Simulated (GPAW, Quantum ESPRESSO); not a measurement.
# The Mo L₃ absorption edge of MoS₂ with and without a core hole

MoS₂ in the hexagonal space group P6₃/mmc; a = 3.169 Å and c = 12.324 Å. Nearest to the absorbing atom are six S at 2.41 Å. The Mo L₃ edge was computed with LDA in GPAW, from dipole transitions into the empty bands. Each line is drawn as a Gaussian of 1.78 eV full width that widens to 3.5 eV at 25 eV.

Both curves are for the same site and scaled to the same mean over the first 20 eV, so a change of the whole doesn't show. Each counts energy from its own lowest empty level, which the hole pulls down as well. On this axis features above it can thus move up, and out of the first few eV.

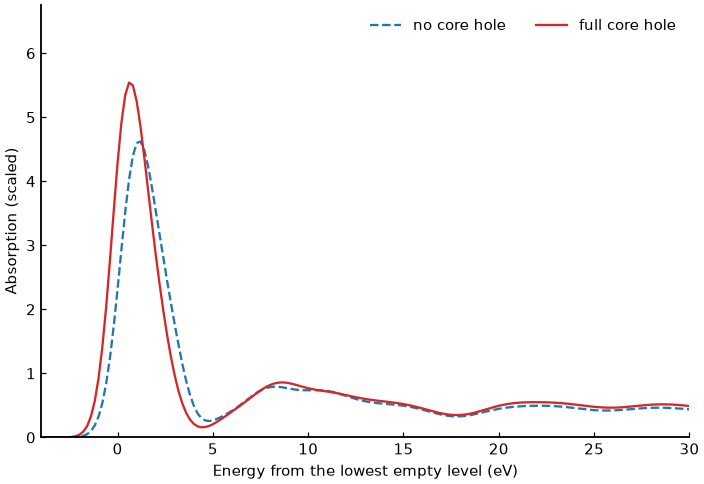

Point by point the curves differ by up to 36 % of the greatest height. A strong maximum moves from 1.1 to 0.7 eV. Only the L₃ part is shown: the L₂ edge isn't added. Only 6.3 Å part a hole from its images, so a larger cell could change the shape somewhat.

What the underlying runs cost (LDA, MoS2), all on 4 MPI ranks of Arm Neoverse V1, shared host:

| program | run | atoms | k-mesh | cutoff | spectrum's k-mesh | empty bands | core hole | wall time |
| --- | --- | --- | --- | --- | --- | --- | --- | --- |
| Quantum ESPRESSO's pw.x | SCF | 6 | 10×10×3 | 51 Ry | – | – | – | 26 s |
| GPAW | core-level spectrum | 6 | 9×9×2 | 500 eV | 8×8×2 | 77 | – | – |
| GPAW | core-level spectrum | 24 | 4×4×2 | 500 eV | 4×4×2 | 297 | FCH | – |

[This study's Quantum ESPRESSO runs used version 7.5.]
